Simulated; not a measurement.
**AlH₄ (doublet): the correlation ladder at distance Al1–H4 along a hydrogen transfer = 2.157 Å, cc-pVDZ**

How much of the correlation energy of AlH₄ (doublet) does each wave-function method recover here?

Computed with an electronic-structure code, Gaussian basis. Level: cc-pVDZ, core rule «outside noble gas», up to 5 orbitals frozen.

The runs, in order: UHF; CCSD(T) on ROHF; CCSD(T) on UHF; BCCD(T) on ROHF; CISD; CCSDT(Q) on ROHF; CCSDT(Q) on UHF; CCSDTQ on ROHF; CCSDTQ on UHF; CASSCF and MRCISD+Q, 3 electrons in 3 orbitals; CASSCF and NEVPT2, 3 electrons in 3 orbitals; CASSCF and MRCISD+Q, 7 electrons in 8 orbitals; CASSCF and NEVPT2, 7 electrons in 8 orbitals; Full CI.

8 further runs of the same task are left out: 8 for a known fault of the program.

### 1 The geometry

The geometry derives from fragments relaxed apart (PBE0/def2-TZVP) and kept rigid, so it is no stationary point. A hydrogen atom is moved between rigid fragments.

5 atoms, charge 0, spin multiplicity 2.

Atoms are counted from 1 here; the program's logs count them from 0.

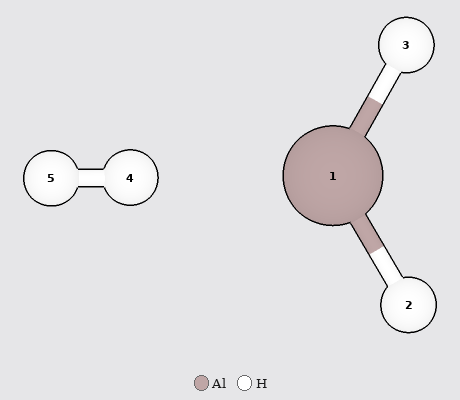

The structure; aluminium light grey, hydrogen white; atoms are numbered from 1 in the order of the file.

Geometry (Å):

```csv
atom,x (Å),y (Å),z (Å)
Al1,-0.11597,0.00000,0.00000
H2,-0.90889,1.37338,0.00000
H3,-0.90889,-1.37338,0.00000
H4,2.04103,0.00000,0.00000
H5,2.88103,0.00000,0.00000
```

In the tables R marks a restricted open-shell determinant and U an unrestricted one; 'valence' is the active space of 7 electrons in 8 orbitals; 'pair' is the active space of 3 electrons in 3 orbitals; energies count from the table's Hartree-Fock row.

### 2 UHF

File in.yaml:

```yaml
crystal:
  periodic: [false, false, false]
  atoms:
    - {symbol: Al, position_ang: [-0.115966, 0.000000, 0.000000]}
    - {symbol: H, position_ang: [-0.908890, 1.373384, 0.000000]}
    - {symbol: H, position_ang: [-0.908889, -1.373384, 0.000000]}
    - {symbol: H, position_ang: [2.041034, 0.000000, 0.000000]}
    - {symbol: H, position_ang: [2.881034, 0.000000, 0.000000]}
basis:
  gaussian: {orbitals: cc-pVDZ}
magnetization: {spin_polarized: true, initial_magnetization: 1}
hamiltonian: {xc: hf}
output: {orbitals: {seedname: orbitals}}
```

Launch:

```sh
$ dft run in.yaml --threads 1 --pin off --events-out ev --progress --plain --max-ram 2816MiB --backend cpu
```

Standard output:

```text
Functional definition: HF
  name "HF"
  cite "Fock, Z. Phys. 61, 126 (1930) doi:10.1007/BF01340294"
  parent pbe
  exchange = exact_x
  correlation = 0
352 factors; integrals over basis functions are off by at most 1.1e-3 eV
mean field evaluation 1: about -6642.4333 eV, gradient 6.7e0 eV
mean field evaluation 2: about -6642.4342 eV, gradient 6.7e0 eV
mean field evaluation 4: about -6643.1138 eV, gradient 6.4e-1 eV
mean field evaluation 8: about -6643.1246 eV, gradient 3.4e-3 eV
mean field evaluation 16: about -6643.0967 eV, gradient 5.4e-1 eV
mean field -6643.12455899 eV, -244.1303246712 hartree, gradient 5.9e-6 eV, S^2 0.764277; 0 other end points of the search recorded, 0 dependent functions left out
reference -6643.12455899 eV, -244.1303246712 hartree; 9, 8 occupied and 29, 30 virtual orbitals, 352 factors
Total energy: -6643.12455899 eV, -244.1303246712 hartree
```

Run time: 0.4 s. Hardware: 1 thread of AMD EPYC 7R13, shared host.

From the report: ⟨S²⟩ of the determinant 0.764 (pure doublet: 0.75).

### 3 CCSD(T) on ROHF

Changes to in.yaml since step 2:

```diff
@@ -10,4 +10,3 @@
   gaussian: {orbitals: cc-pVDZ}
-magnetization: {spin_polarized: true, initial_magnetization: 1}
-hamiltonian: {xc: hf}
-output: {orbitals: {seedname: orbitals}}
+magnetization: {spin_polarized: false, initial_magnetization: 1}
+correlation: {method: ccsd_t, electrons: outside_noble_gas}
```

Launched as before.

Standard output (excerpt; [...] marks lines left out):

```text
Functional definition: HF
  name "HF"
  cite "Fock, Z. Phys. 61, 126 (1930) doi:10.1007/BF01340294"
  parent pbe
[...]
352 factors; integrals over basis functions are off by at most 1.1e-3 eV
[...]
mean field -6643.04597797 eV, -244.1274368720 hartree, gradient 1.1e-6 eV, S^2 0.750000; 3 other end points of the search recorded, 0 dependent functions left out
determinant -6643.04597797 eV, -244.1274368720 hartree, with singles and doubles -6646.26144600 eV, -244.2456031426 hartree
determinant -6641.58046642 eV, -244.0735803160 hartree, with singles and doubles -6645.01093946 eV, -244.1996478748 hartree
5 core orbitals not correlated: weight in the atoms' cores, before any rotation towards them, 1.000 or more for the frozen orbitals, at most 0.000 for the correlated occupied ones
reference -6643.04597797 eV, -244.1274368720 hartree; 4, 3 occupied and 29, 30 virtual orbitals, 352 factors
second order -2.39308269 eV of doubles, -0.03440119 eV of singles
cycle   1  -3.21546704 eV  change    9.9e-7 eV  update   2.8e-4
[...]
cycle   6  -3.21553407 eV  change   -6.6e-6 eV  update   2.0e-6
perturbative correction -0.04062673 eV, -0.0014930046 hartree
Total energy: -6646.30213877 eV, -244.2470985742 hartree
```

Run time: 0.89 s. Hardware: 1 thread of AMD EPYC 7R13, shared host.

From the report: correlation -3.2562 eV; T1 0.020; largest double amplitude 0.03.

### 4 CCSD(T) on UHF

Changes to in.yaml since step 3:

```diff
@@ -10,3 +10,3 @@
   gaussian: {orbitals: cc-pVDZ}
-magnetization: {spin_polarized: false, initial_magnetization: 1}
+magnetization: {spin_polarized: true, initial_magnetization: 1}
 correlation: {method: ccsd_t, electrons: outside_noble_gas}
```

The command is unchanged.

Standard output (excerpt; [...] marks lines left out):

```text
Functional definition: HF
  name "HF"
  cite "Fock, Z. Phys. 61, 126 (1930) doi:10.1007/BF01340294"
  parent pbe
[...]
352 factors; integrals over basis functions are off by at most 1.1e-3 eV
[...]
mean field -6643.12455899 eV, -244.1303246712 hartree, gradient 1.9e-6 eV, S^2 0.764277; 3 other end points of the search recorded, 0 dependent functions left out
determinant -6643.12455899 eV, -244.1303246712 hartree, with singles and doubles -6646.26219568 eV, -244.2456306928 hartree
determinant -6641.69584121 eV, -244.0778202613 hartree, with singles and doubles -6645.01280969 eV, -244.1997166047 hartree
5 core orbitals not correlated: weight in the atoms' cores, before any rotation towards them, 1.000 or more for the frozen orbitals, at most 0.000 for the correlated occupied ones
reference -6643.12455899 eV, -244.1303246712 hartree; 4, 3 occupied and 29, 30 virtual orbitals, 352 factors
second order -2.35319519 eV of doubles, -0.00000000 eV of singles
cycle   1  -3.13764604 eV  change   -9.4e-6 eV  update   2.9e-4
[...]
cycle   7  -3.13770402 eV  change   -1.7e-6 eV  update   7.1e-7
perturbative correction -0.03970974 eV, -0.0014593062 hartree
Total energy: -6646.30197275 eV, -244.2470924734 hartree
```

Wall time 0.76 s (1 thread of AMD EPYC 7R13, shared host).

From the report: ⟨S²⟩ of the determinant 0.764 (pure doublet: 0.75); correlation -3.1774 eV; T1 0.015; largest double amplitude 0.03.

### 5 BCCD(T) on ROHF

Changes to in.yaml since step 4:

```diff
@@ -10,3 +10,3 @@
   gaussian: {orbitals: cc-pVDZ}
-magnetization: {spin_polarized: true, initial_magnetization: 1}
-correlation: {method: ccsd_t, electrons: outside_noble_gas}
+magnetization: {spin_polarized: false, initial_magnetization: 1}
+correlation: {method: bccd_t, electrons: outside_noble_gas}
```

The command is unchanged.

Standard output (excerpt; [...] marks lines left out):

```text
Functional definition: HF
  name "HF"
  cite "Fock, Z. Phys. 61, 126 (1930) doi:10.1007/BF01340294"
  parent pbe
[...]
352 factors; integrals over basis functions are off by at most 1.1e-3 eV
[...]
mean field -6643.04597797 eV, -244.1274368720 hartree, gradient 1.1e-6 eV, S^2 0.750000; 3 other end points of the search recorded, 0 dependent functions left out
determinant -6643.04597797 eV, -244.1274368720 hartree, with singles and doubles -6646.26144600 eV, -244.2456031426 hartree
determinant -6641.58046642 eV, -244.0735803160 hartree, with singles and doubles -6645.01093946 eV, -244.1996478748 hartree
5 core orbitals not correlated: weight in the atoms' cores, before any rotation towards them, 1.000 or more for the frozen orbitals, at most 0.000 for the correlated occupied ones
reference -6643.04597797 eV, -244.1274368720 hartree; 4, 3 occupied and 29, 30 virtual orbitals, 352 factors
second order -2.39308269 eV of doubles, -0.03440119 eV of singles
cycle   1  -3.21649649 eV  change   -1.0e-3 eV  update   3.2e-3
[...]
cycle   7  -3.21479750 eV  change   -5.2e-6 eV  update   6.9e-6
perturbative correction -0.04135916 eV, -0.0015199213 hartree
Total energy: -6646.30213463 eV, -244.2470984222 hartree
```

Wall time 0.94 s (1 thread of AMD EPYC 7R13, shared host).

From the report: correlation -3.2562 eV; largest double amplitude 0.03.

### 6 CISD

Changes to in.yaml since step 5:

```diff
@@ -11,2 +11,2 @@
 magnetization: {spin_polarized: false, initial_magnetization: 1}
-correlation: {method: bccd_t, electrons: outside_noble_gas}
+correlation: {active_space: {ras: {orbitals: [3, 1, 29], electrons: 7, max_holes: 2, max_particles: 2}, fixed_orbitals: true}}
```

Same command.

Standard output:

```text
Functional definition: HF
  name "HF"
  cite "Fock, Z. Phys. 61, 126 (1930) doi:10.1007/BF01340294"
  parent pbe
  exchange = exact_x
  correlation = 0
352 factors; integrals over basis functions are off by at most 1.1e-3 eV
mean field evaluation 1: about -6642.4282 eV, gradient 7.7e0 eV
mean field evaluation 2: about -6642.4291 eV, gradient 7.7e0 eV
mean field evaluation 4: about -6643.0428 eV, gradient 3.9e-1 eV
mean field evaluation 8: about -6643.0460 eV, gradient 2.7e-4 eV
mean field evaluation 16: about -6643.0395 eV, gradient 5.0e-1 eV
mean field -6643.04597797 eV, -244.1274368720 hartree, gradient 1.1e-6 eV, S^2 0.750000; 2 other end points of the search recorded, 0 dependent functions left out
reference -6643.04597797 eV, -244.1274368720 hartree; 9, 8 occupied and 29, 30 virtual orbitals, 352 factors
state -6646.12327653 eV, -244.2405255084 hartree
Total energy: -6646.12327653 eV, -244.2405255084 hartree
```

Wall time 0.64 s (1 thread of AMD EPYC 7R13, shared host).

From the report: 6,194 determinants.

### 7 CCSDT(Q) on ROHF

Changes to in.yaml since step 6:

```diff
@@ -11,2 +11,2 @@
 magnetization: {spin_polarized: false, initial_magnetization: 1}
-correlation: {active_space: {ras: {orbitals: [3, 1, 29], electrons: 7, max_holes: 2, max_particles: 2}, fixed_orbitals: true}}
+correlation: {method: ccsdt_q, electrons: outside_noble_gas}
```

Same command.

Standard output (excerpt; [...] marks lines left out):

```text
Functional definition: HF
  name "HF"
  cite "Fock, Z. Phys. 61, 126 (1930) doi:10.1007/BF01340294"
  parent pbe
[...]
666 factors; integrals over basis functions are off by at most 2.4e-7 eV
[...]
mean field -6643.04601523 eV, -244.1274382413 hartree, gradient 1.1e-6 eV, S^2 0.750000; 3 other end points of the search recorded, 0 dependent functions left out
determinant -6643.04601523 eV, -244.1274382413 hartree, with singles and doubles -6646.26147825 eV, -244.2456043280 hartree
determinant -6641.58049910 eV, -244.0735815170 hartree, with singles and doubles -6645.01096572 eV, -244.1996488398 hartree
5 core orbitals not correlated: weight in the atoms' cores, before any rotation towards them, 1.000 or more for the frozen orbitals, at most 0.000 for the correlated occupied ones
reference -6643.04601523 eV, -244.1274382413 hartree; 4, 3 occupied and 29, 30 virtual orbitals, 666 factors
second order -2.39312205 eV of doubles, -0.03440135 eV of singles
cycle   1  -2.97766790 eV  change   -5.5e-1 eV  update   6.0e-2
[...]
cycle  13  -3.27108821 eV  change   -7.6e-7 eV  update   8.3e-7
perturbative correction -0.00075196 eV, -0.0000276339 hartree
Total energy: -6646.31785540 eV, -244.2476761499 hartree
```

Run time: 4.5 s. Hardware: 1 thread of AMD EPYC 7R13, shared host.

From the report: correlation -3.2718 eV; T1 0.020; largest double amplitude 0.03.

### 8 CCSDT(Q) on UHF

Changes to in.yaml since step 7:

```diff
@@ -10,3 +10,3 @@
   gaussian: {orbitals: cc-pVDZ}
-magnetization: {spin_polarized: false, initial_magnetization: 1}
+magnetization: {spin_polarized: true, initial_magnetization: 1}
 correlation: {method: ccsdt_q, electrons: outside_noble_gas}
```

Same command.

Standard output (excerpt; [...] marks lines left out):

```text
Functional definition: HF
  name "HF"
  cite "Fock, Z. Phys. 61, 126 (1930) doi:10.1007/BF01340294"
  parent pbe
[...]
666 factors; integrals over basis functions are off by at most 2.4e-7 eV
[...]
mean field -6643.12459648 eV, -244.1303260490 hartree, gradient 1.9e-6 eV, S^2 0.764277; 3 other end points of the search recorded, 0 dependent functions left out
determinant -6643.12459648 eV, -244.1303260490 hartree, with singles and doubles -6646.26222774 eV, -244.2456318711 hartree
determinant -6641.69587481 eV, -244.0778214962 hartree, with singles and doubles -6645.01283589 eV, -244.1997175676 hartree
5 core orbitals not correlated: weight in the atoms' cores, before any rotation towards them, 1.000 or more for the frozen orbitals, at most 0.000 for the correlated occupied ones
reference -6643.12459648 eV, -244.1303260490 hartree; 4, 3 occupied and 29, 30 virtual orbitals, 666 factors
second order -2.35323420 eV of doubles, -0.00000000 eV of singles
cycle   1  -2.89401535 eV  change   -5.4e-1 eV  update   6.0e-2
[...]
cycle  15  -3.19269829 eV  change    3.3e-7 eV  update   1.5e-7
perturbative correction -0.00082581 eV, -0.0000303480 hartree
Total energy: -6646.31812058 eV, -244.2476858951 hartree
```

Wall time 4.3 s (1 thread of AMD EPYC 7R13, shared host).

From the report: ⟨S²⟩ of the determinant 0.764 (pure doublet: 0.75); correlation -3.1935 eV; T1 0.015; largest double amplitude 0.03.

### 9 CCSDTQ on ROHF

Changes to in.yaml since step 8:

```diff
@@ -10,3 +10,3 @@
   gaussian: {orbitals: cc-pVDZ}
-magnetization: {spin_polarized: true, initial_magnetization: 1}
-correlation: {method: ccsdt_q, electrons: outside_noble_gas}
+magnetization: {spin_polarized: false, initial_magnetization: 1}
+correlation: {method: ccsdtq, electrons: outside_noble_gas}
```

Launch:

```sh
$ dft run in.yaml --threads 2 --pin off --events-out ev --progress --plain --max-ram 16896MiB --backend cuda --devices 0, --max-vram 18GiB
```

Standard output (excerpt; [...] marks lines left out):

```text
Functional definition: HF
  name "HF"
  cite "Fock, Z. Phys. 61, 126 (1930) doi:10.1007/BF01340294"
  parent pbe
[...]
666 factors; integrals over basis functions are off by at most 2.4e-7 eV
[...]
mean field -6643.04601523 eV, -244.1274382413 hartree, gradient 1.1e-6 eV, S^2 0.750000; 3 other end points of the search recorded, 0 dependent functions left out
determinant -6643.04601523 eV, -244.1274382413 hartree, with singles and doubles -6646.26147746 eV, -244.2456042987 hartree
determinant -6641.58049910 eV, -244.0735815170 hartree, with singles and doubles -6645.01096505 eV, -244.1996488154 hartree
5 core orbitals not correlated: weight in the atoms' cores, before any rotation towards them, 1.000 or more for the frozen orbitals, at most 0.000 for the correlated occupied ones
reference -6643.04601523 eV, -244.1274382413 hartree; 4, 3 occupied and 29, 30 virtual orbitals, 666 factors
second order -2.39312205 eV of doubles, -0.03440135 eV of singles
cycle   1  -2.97766905 eV  change   -5.5e-1 eV  update   6.0e-2
[...]
cycle  15  -3.27206808 eV  change    2.9e-7 eV  update   2.7e-7
Total energy: -6646.31808331 eV, -244.2476845255 hartree
```

Wall time 9 s (1 × H100 (card shared with other runs) with 2 threads of AMD EPYC 7R13, shared host); peak host memory 0.86 GiB.

From the report: correlation -3.2721 eV; T1 0.020; largest double amplitude 0.03.

### 10 CCSDTQ on UHF

Changes to in.yaml since step 9:

```diff
@@ -10,3 +10,3 @@
   gaussian: {orbitals: cc-pVDZ}
-magnetization: {spin_polarized: false, initial_magnetization: 1}
+magnetization: {spin_polarized: true, initial_magnetization: 1}
 correlation: {method: ccsdtq, electrons: outside_noble_gas}
```

The command is unchanged.

Standard output (excerpt; [...] marks lines left out):

```text
Functional definition: HF
  name "HF"
  cite "Fock, Z. Phys. 61, 126 (1930) doi:10.1007/BF01340294"
  parent pbe
[...]
666 factors; integrals over basis functions are off by at most 2.4e-7 eV
[...]
mean field -6643.12459648 eV, -244.1303260490 hartree, gradient 1.9e-6 eV, S^2 0.764277; 3 other end points of the search recorded, 0 dependent functions left out
determinant -6643.12459648 eV, -244.1303260490 hartree, with singles and doubles -6646.26222717 eV, -244.2456318501 hartree
determinant -6641.69587481 eV, -244.0778214962 hartree, with singles and doubles -6645.01283501 eV, -244.1997175353 hartree
5 core orbitals not correlated: weight in the atoms' cores, before any rotation towards them, 1.000 or more for the frozen orbitals, at most 0.000 for the correlated occupied ones
reference -6643.12459648 eV, -244.1303260490 hartree; 4, 3 occupied and 29, 30 virtual orbitals, 666 factors
second order -2.35323420 eV of doubles, -0.00000000 eV of singles
cycle   1  -2.89401643 eV  change   -5.4e-1 eV  update   6.0e-2
[...]
cycle  15  -3.19375832 eV  change    3.9e-7 eV  update   2.8e-7
Total energy: -6646.31835480 eV, -244.2476945026 hartree
```

Run time: 10 s. Hardware: 1 × H100 (card shared with other runs) with 2 threads of AMD EPYC 7R13, shared host; peak host memory 0.86 GiB.

From the report: ⟨S²⟩ of the determinant 0.764 (pure doublet: 0.75); correlation -3.1938 eV; T1 0.015; largest double amplitude 0.03.

### 11 CASSCF and MRCISD+Q, 3 electrons in 3 orbitals

Changes to in.yaml since step 10:

```diff
@@ -10,3 +10,3 @@
   gaussian: {orbitals: cc-pVDZ}
-magnetization: {spin_polarized: true, initial_magnetization: 1}
-correlation: {method: ccsdtq, electrons: outside_noble_gas}
+magnetization: {spin_polarized: false, initial_magnetization: 1}
+correlation: {method: fic_mrcisd_q, electrons: outside_noble_gas, active_space: {window: {electrons: 3, orbitals: 3}}}
```

Launch:

```sh
$ dft run in.yaml --threads 1 --pin off --events-out ev --progress --plain --max-ram 2816MiB --backend cpu
```

Standard output (excerpt; [...] marks lines left out):

```text
Functional definition: HF
  name "HF"
  cite "Fock, Z. Phys. 61, 126 (1930) doi:10.1007/BF01340294"
  parent pbe
[...]
352 factors; integrals over basis functions are off by at most 1.1e-3 eV
[...]
mean field -6643.04597797 eV, -244.1274368720 hartree, gradient 1.1e-6 eV, S^2 0.750000; 2 other end points of the search recorded, 0 dependent functions left out
reference -6643.04597797 eV, -244.1274368720 hartree; 9, 8 occupied and 29, 30 virtual orbitals, 352 factors
state -6643.60878554 eV, -244.1481196689 hartree
contracted CI cycle   1: correlation 0.00000000 eV, 0.0000000000 hartree, residual 1.20e1 eV
contracted CI cycle   2: correlation -2.48235410 eV, -0.0912248306 hartree, residual 1.95e0 eV
contracted CI cycle   3: correlation -2.55487783 eV, -0.0938900286 hartree, residual 5.27e-1 eV
contracted CI cycle   4: correlation -2.56157597 eV, -0.0941361804 hartree, residual 1.92e-1 eV
contracted CI cycle   5: correlation -2.56239847 eV, -0.0941664070 hartree, residual 7.00e-2 eV
contracted CI cycle   6: correlation -2.56250133 eV, -0.0941701871 hartree, residual 2.70e-2 eV
contracted CI cycle   7: correlation -2.56251685 eV, -0.0941707572 hartree, residual 9.64e-3 eV
contracted CI cycle   8: correlation -2.56251853 eV, -0.0941708190 hartree, residual 3.63e-3 eV
contracted CI cycle   9: correlation -2.56251876 eV, -0.0941708275 hartree, residual 1.16e-3 eV
state -6643.60878554 eV, -244.1481196689 hartree; corrected -6646.33018458 eV, -244.2481292391 hartree
Total energy: -6646.33018458 eV, -244.2481292391 hartree
```

Run time: 0.49 s. Hardware: 1 thread of AMD EPYC 7R13, shared host.

From the report: 9 determinants; active occupations 1.97, 1.00, 0.03.

### 12 CASSCF and NEVPT2, 3 electrons in 3 orbitals

Changes to in.yaml since step 11:

```diff
@@ -11,2 +11,2 @@
 magnetization: {spin_polarized: false, initial_magnetization: 1}
-correlation: {method: fic_mrcisd_q, electrons: outside_noble_gas, active_space: {window: {electrons: 3, orbitals: 3}}}
+correlation: {method: sc_nevpt2, electrons: outside_noble_gas, active_space: {window: {electrons: 3, orbitals: 3}}}
```

Launched as before.

Standard output:

```text
Functional definition: HF
  name "HF"
  cite "Fock, Z. Phys. 61, 126 (1930) doi:10.1007/BF01340294"
  parent pbe
  exchange = exact_x
  correlation = 0
352 factors; integrals over basis functions are off by at most 1.1e-3 eV
mean field evaluation 1: about -6642.4282 eV, gradient 7.7e0 eV
mean field evaluation 2: about -6642.4291 eV, gradient 7.7e0 eV
mean field evaluation 4: about -6643.0428 eV, gradient 3.9e-1 eV
mean field evaluation 8: about -6643.0460 eV, gradient 2.7e-4 eV
mean field evaluation 16: about -6643.0395 eV, gradient 5.0e-1 eV
mean field -6643.04597797 eV, -244.1274368720 hartree, gradient 1.1e-6 eV, S^2 0.750000; 2 other end points of the search recorded, 0 dependent functions left out
reference -6643.04597797 eV, -244.1274368720 hartree; 9, 8 occupied and 29, 30 virtual orbitals, 352 factors
state -6643.60878554 eV, -244.1481196689 hartree
state -6643.60878554 eV, -244.1481196689 hartree; corrected -6645.54959398 eV, -244.2194430634 hartree
Total energy: -6645.54959398 eV, -244.2194430634 hartree
```

Wall time 0.34 s (1 thread of AMD EPYC 7R13, shared host).

From the report: 9 determinants; active occupations 1.97, 1.00, 0.03.

(Part 1 of 2 ends here.)
